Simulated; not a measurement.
# Collinear magnetic orders of SrMn2As2

Aim: find out whether SrMn2As2 carries moments, and which collinear order costs least.

Method: PBEsol; plane-wave spin-polarised DFT, collinear, PAW, self-consistent single point; PAW set soft_1.

Experimental background.

For SrMn2As2, trigonal, corrugated honeycomb Mn layers (Sn-flux-grown single crystal, equal domain populations assumed, 5 K), “Collinear antiferromagnetism in trigonal SrMn2As2 revealed by single-crystal neutron diffraction” (2016, arxiv:1605.02004) gives, by single-crystal neutron diffraction: moment (ordered moment per Mn, in the ab plane) 3.6 ± 0.2 μB [depends on averaging over magnetic domains with moments taken along high-symmetry …].

Most raw output is cut from this account.

## (1) The starting structure

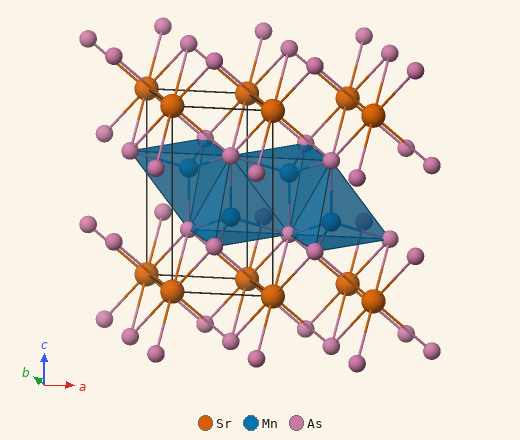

The starting structure, seen slightly off an axis (strontium orange, manganese blue, arsenic pink). 2×1×1 cells are drawn. Some periodic images of atoms are drawn too.

As a file:

```cif
data_structure
_symmetry_space_group_name_H-M 'P 1'
_symmetry_Int_Tables_number 1
_cell_length_a 4.0763
_cell_length_b 4.0763
_cell_length_c 7.3515
_cell_angle_alpha 90.000
_cell_angle_beta 90.000
_cell_angle_gamma 120.000
_cell_volume 105.79
loop_
_atom_site_label
_atom_site_type_symbol
_atom_site_fract_x
_atom_site_fract_y
_atom_site_fract_z
_atom_site_occupancy
Sr1 Sr 0.00000 0.00000 0.00000 1
Mn2 Mn 0.66667 0.33333 0.38768 1
Mn3 Mn 0.33333 0.66667 0.61232 1
As4 As 0.66667 0.33333 0.71796 1
As5 As 0.33333 0.66667 0.28204 1
```

## (2) Order 1, typed as ferro ++

A self-consistent run from these starting moments shows which magnetic state they lead to.

All moments start parallel, the simplest order.

input.yaml reads:

```yaml
crystal:
  lattice:
    - [4.0763099881, 0.0, 0.0]
    - [-2.0381549941, 3.5301880034, 0.0]
    - [0.0, 0.0, 7.351467]
  atoms:
    - { symbol: Sr, position: [0.0, 0.0, 0.0] }
    - { symbol: Mn, position: [0.66666667, 0.33333333, 0.387683], spin: 3.5 }
    - { symbol: Mn, position: [0.33333333, 0.66666667, 0.612317], spin: 3.5 }
    - { symbol: As, position: [0.66666667, 0.33333333, 0.717957] }
    - { symbol: As, position: [0.33333333, 0.66666667, 0.282043] }
magnetization:
  spin_polarized: true
kpoints:
  mp_grid: { grid: [12, 12, 6] }
hamiltonian:
  xc: pbesol
  pseudopotentials: { kind: paw, paw: { folder: soft_1 }, xc_functional: pbe }
scf:
  occupations: { method: fermi_dirac, width: 0.1 }
  lower_state_search: "off"
checkpoint:
  write: ground.run
  compress: false
  write_wavefunctions: false
  write_every: 100000
```

Command:

```console
$ dft run input.yaml --threads 4 --pin off --max-ram 8192MiB --backend cpu --events-out ev --progress --plain --runs-dir out
```

Run time: 16 s. Hardware: 4 threads of Arm Neoverse V2, shared host; peak memory 0.88 GiB; 61 s of CPU time.

Site moment by atom:

| atom | site moment (μB) |
| --- | --- |
| Sr1 | 0.01 |
| Mn2 | 2.73 |
| Mn3 | 2.73 |
| As4 | -0.09 |
| As5 | -0.09 |

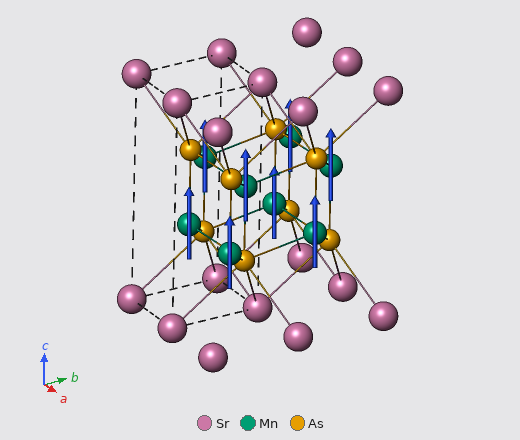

Site moment as arrows, the longest 2.73 μB. Up and down stand for the sign. Arrows give size and sign along the axis of quantisation, drawn up and down the page. Bonds to atoms that aren't drawn are left out. 2×2×1 cells are drawn. Some periodic images of atoms are drawn too.

The run ends ferromagnetic, with moments up to 2.73 μB.

## (3) Start 2: antiferro +−

Now an order with opposed moments, at the same cutoff and smearing.

input.yaml: that of step 2 with these lines changed.

```diff
@@ -8,3 +8,3 @@
     - { symbol: Mn, position: [0.66666667, 0.33333333, 0.387683], spin: 3.5 }
-    - { symbol: Mn, position: [0.33333333, 0.66666667, 0.612317], spin: 3.5 }
+    - { symbol: Mn, position: [0.33333333, 0.66666667, 0.612317], spin: -3.5 }
     - { symbol: As, position: [0.66666667, 0.33333333, 0.717957] }
```

Wall time 25 s (4 threads); peak memory 0.9 GiB; 1.7 min of CPU time.

Site moment by atom:

| atom | site moment (μB) |
| --- | --- |
| Sr1 | 0.00 |
| Mn2 | 3.26 |
| Mn3 | -3.26 |
| As4 | 0.02 |
| As5 | -0.02 |

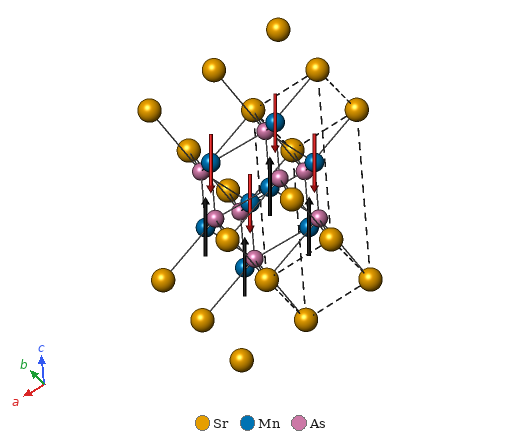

Site moment as arrows, the longest 3.26 μB. Up and down stand for the sign. Arrows give size and sign along the axis of quantisation, drawn up and down the page. The two directions have two colours. Bonds to atoms that aren't drawn are left out. 2×2×1 cells are drawn. Some periodic images of atoms are drawn too.

The run ends antiferromagnetic, with moments up to 3.26 μB, 97.1 meV an atom below the first run in free energy.

## (4) Order 3, typed as antiferro q=(0,0,1/2) +−−+

Wavevectors q are in fractions of the reciprocal vectors of the first cell as typed.

The cell is doubled to 10 atoms to hold this order.

input.yaml, the sections that differ from step 3:

```yaml
crystal:
  lattice:
    - [4.0763099881, 0.0, 0.0]
    - [-2.0381549941, 3.5301880034, 0.0]
    - [0.0, 0.0, 14.702934]
  atoms:
    - { symbol: Sr, position: [0.0, 0.0, 0.0] }
    - { symbol: Sr, position: [0.0, 0.0, 0.5] }
    - { symbol: Mn, position: [0.66666667, 0.33333333, 0.1938415], spin: 3.5 }
    - { symbol: Mn, position: [0.66666667, 0.33333333, 0.6938415], spin: -3.5 }
    - { symbol: Mn, position: [0.33333333, 0.66666667, 0.3061585], spin: -3.5 }
    - { symbol: Mn, position: [0.33333333, 0.66666667, 0.8061585], spin: 3.5 }
    - { symbol: As, position: [0.66666667, 0.33333333, 0.3589785] }
    - { symbol: As, position: [0.66666667, 0.33333333, 0.8589785] }
    - { symbol: As, position: [0.33333333, 0.66666667, 0.1410215] }
    - { symbol: As, position: [0.33333333, 0.66666667, 0.6410215] }
kpoints:
  mp_grid: { grid: [12, 12, 3] }
# magnetization, hamiltonian, scf, checkpoint: as in step 3
```

Wall time 14 s (4 threads); peak memory 1.5 GiB.

Site moment by atom:

| atom | site moment (μB) |
| --- | --- |
| Sr1 | 0.00 |
| Sr2 | 0.00 |
| Mn3 | 3.27 |
| Mn4 | -3.27 |
| Mn5 | -3.27 |
| Mn6 | 3.27 |
| As7 | 0.02 |
| As8 | -0.02 |
| As9 | -0.02 |
| As10 | 0.02 |

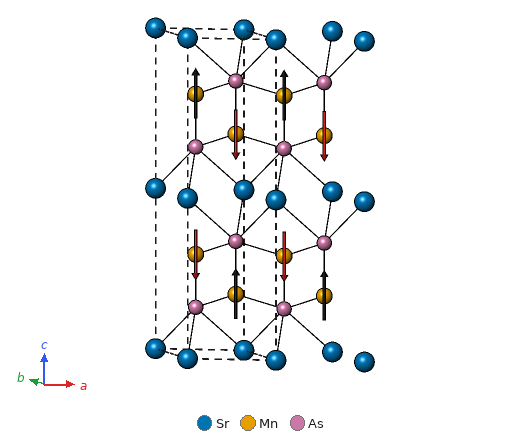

Site moment as arrows, the longest 3.27 μB. Up and down stand for the sign. Arrows give size and sign along the axis of quantisation, drawn up and down the page. The two directions have two colours. Bonds to atoms that aren't drawn are left out. 2×1×1 cells are drawn. Some periodic images of atoms are drawn too.

The run ends antiferromagnetic, with moments up to 3.27 μB, 93.3 meV an atom below the first run in free energy.

## (5) Run 4 (antiferro q=(0,1/2,1/2) +−+−)

The cell is doubled to 10 atoms to hold this order.

This run holds the same structure in another cell (b 4.076 → 8.153 Å, c 14.703 → 8.406 Å, α 90.0 → 61.0°, β 90.0 → 104.0°).

input.yaml, the sections that differ from step 4:

```yaml
crystal:
  lattice:
    - [4.0763099881, 0.0, 0.0]
    - [-4.0763099882, 7.0603760068, 0.0]
    - [-2.0381549941, 3.5301880034, 7.351467]
  atoms:
    - { symbol: Sr, position: [0.0, 0.0, 0.0] }
    - { symbol: Sr, position: [0.0, 0.5, 0.0] }
    - { symbol: Mn, position: [0.66666667, 0.972825165, 0.387683], spin: 3.5 }
    - { symbol: Mn, position: [0.66666667, 0.472825165, 0.387683], spin: -3.5 }
    - { symbol: Mn, position: [0.33333333, 0.027174835, 0.612317], spin: 3.5 }
    - { symbol: Mn, position: [0.33333333, 0.527174835, 0.612317], spin: -3.5 }
    - { symbol: As, position: [0.66666667, 0.807688165, 0.717957] }
    - { symbol: As, position: [0.66666667, 0.307688165, 0.717957] }
    - { symbol: As, position: [0.33333333, 0.192311835, 0.282043] }
    - { symbol: As, position: [0.33333333, 0.692311835, 0.282043] }
kpoints:
  mp_grid: { grid: [12, 6, 12] }
# magnetization, hamiltonian, scf, checkpoint: as in step 4
```

Elapsed: 74 s, on 4 threads; peak memory 4.5 GiB.

The run ends antiferromagnetic, with moments up to 3.13 μB, 31.1 meV an atom below the first run in free energy.

## (6) Run 5 (antiferro q=(0,1/2,0) +−+−)

This order needs a doubled cell of 10 atoms.

This run holds the same structure in another cell (c 8.406 → 7.351 Å, α 61.0 → 90.0°, β 104.0 → 90.0°).

input.yaml, the sections that differ from step 5:

```yaml
crystal:
  lattice:
    - [4.0763099881, 0.0, 0.0]
    - [-4.0763099882, 7.0603760068, 0.0]
    - [0.0, 0.0, 7.351467]
  atoms:
    - { symbol: Sr, position: [0.0, 0.0, 0.0] }
    - { symbol: Sr, position: [0.0, 0.5, 0.0] }
    - { symbol: Mn, position: [0.66666667, 0.166666665, 0.387683], spin: 3.5 }
    - { symbol: Mn, position: [0.66666667, 0.666666665, 0.387683], spin: -3.5 }
    - { symbol: Mn, position: [0.33333333, 0.333333335, 0.612317], spin: 3.5 }
    - { symbol: Mn, position: [0.33333333, 0.833333335, 0.612317], spin: -3.5 }
    - { symbol: As, position: [0.66666667, 0.166666665, 0.717957] }
    - { symbol: As, position: [0.66666667, 0.666666665, 0.717957] }
    - { symbol: As, position: [0.33333333, 0.333333335, 0.282043] }
    - { symbol: As, position: [0.33333333, 0.833333335, 0.282043] }
kpoints:
  mp_grid: { grid: [12, 6, 6] }
# magnetization, hamiltonian, scf, checkpoint: as in step 5
```

Run time: 46 s. Hardware: 4 threads; peak memory 2.8 GiB.

The run ends antiferromagnetic, with moments up to 3.16 μB, 26.8 meV an atom below the first run in free energy.

## (7) Energies of the orders

Lowest of the starts tried; no proof of the ground state. Ranking, by row:

| typed order | final state | order kept | energy over the lowest (meV an atom) | energy (meV a magnetic atom) | largest moment (μB) | net moment (μB a cell) | atoms |
| --- | --- | --- | --- | --- | --- | --- | --- |
| antiferro +- | antiferromagnetic | yes | 0 | 0 | 3.261 | 0 | 5 |
| antiferro q=(0,0,1/2) +--+ | antiferromagnetic | yes | 3.803 | 9.509 | 3.268 | 0 | 10 |
| antiferro q=(0,1/2,1/2) +-+- | antiferromagnetic | yes | 65.92 | 164.8 | 3.132 | 0 | 10 |
| antiferro q=(0,1/2,0) +-+- | antiferromagnetic | yes | 70.23 | 175.6 | 3.156 | 0 | 10 |
| ferro ++ | ferromagnetic | yes | 97.07 | 242.7 | 2.727 | 5.77 | 5 |

## (8) Do the couplings give these energies?

Couplings from a run on the lowest state (constrained moments), the nearest shells, then any above a tenth of the largest J:

| pair | distance (Å) | mean J (meV) | range within the shell (meV) |
| --- | --- | --- | --- |
| Mn–Mn | 2.88 | -38.8 | 0 |
| Mn–Mn | 4.08 | -9.40 | 0 |
| Mn–Mn | 4.99 | -2.60 | 0 |
| Mn–Mn | 6.17 | -0.550 | 0 |
| Mn–Mn | 6.44 | -0.495 | 0 |
| Mn–Mn | 7.06 | -0.177 | 0 |
| Mn–Mn | 7.35 | -0.219 | 0 |
| Mn–Mn | 7.39 | -1.06 | 0 |

With E = −Σ J e·e over ordered pairs, summed pair by pair out to 11.74 Å, the orders cost (meV a magnetic atom):

| typed order | self-consistent | from the couplings |
| --- | --- | --- |
| antiferro +- | 0.0 | 0.0 |
| antiferro q=(0,0,1/2) +--+ | 9.5 | 9.6 |
| antiferro q=(0,1/2,1/2) +-+- | 164.8 | 84.4 |
| antiferro q=(0,1/2,0) +-+- | 175.6 | 83.4 |
| ferro ++ | 242.7 | 259.4 |

## (9) Results

| Item | Value |
| --- | --- |
| lowest state found | antiferromagnetic (typed antiferro +−) |
| largest site moment in that state | 3.26 μB |
| net moment a cell in that state | 0 μB |
| next state | antiferromagnetic, 9.51 meV a magnetic atom higher |

What this shows: Of the runs that finished, the antiferromagnetic state from the start «antiferro +−» lies lowest, with moments up to 3.26 μB, 9.5 meV a magnetic atom below the next, another antiferromagnetic state. The couplings rank the orders otherwise than the self-consistent runs; why was not tested.

Caveats: The k meshes of the cells are not all equivalent, which blurs small differences. Only free energies at a smearing of 0.1 eV are compared; with states at the Fermi level the differences shift at zero width. Only 5 distinct end states were reached, which is no proof of the ground state: further patterns and wavevectors are not in the ranking. Computed site moments are spin alone, inside a sphere; measured ones hold the orbital part as well. The cell is a computed entry of a database, at its computed volume; whether it is the phase that this substance takes at low temperature was not checked, so the results belong to this structure alone. The program's own search for lower states was off in the run that this rests on.

Calculation against experiment:

| quantity | measured | PBEsol |
| --- | --- | --- |
| moment (Mn) (μB) | 3.6 | 3.26 (-9.4 %) |

Measured values from arxiv:1605.02004 (2016).

Verdict: The moment is off by -9.4 %. No cell relaxation is part of this session.

[Logs and program files are shortened in this print: banners, set-up blocks, solver, clock and traceback lines can be left out without a mark of their own.]

[Logs are printed without paths, hosts, clocks, repeated set-up lines and the standing remarks that a program may print on its own settings, such as how far it seeks lower states.]

[Hosts, paths, dates, database ids (printed as entryN), source tags and the programs' standing remarks are cut or masked in the printed files.]

[Where a cell is said to come from a database of computed structures, the database is the Materials Project.]
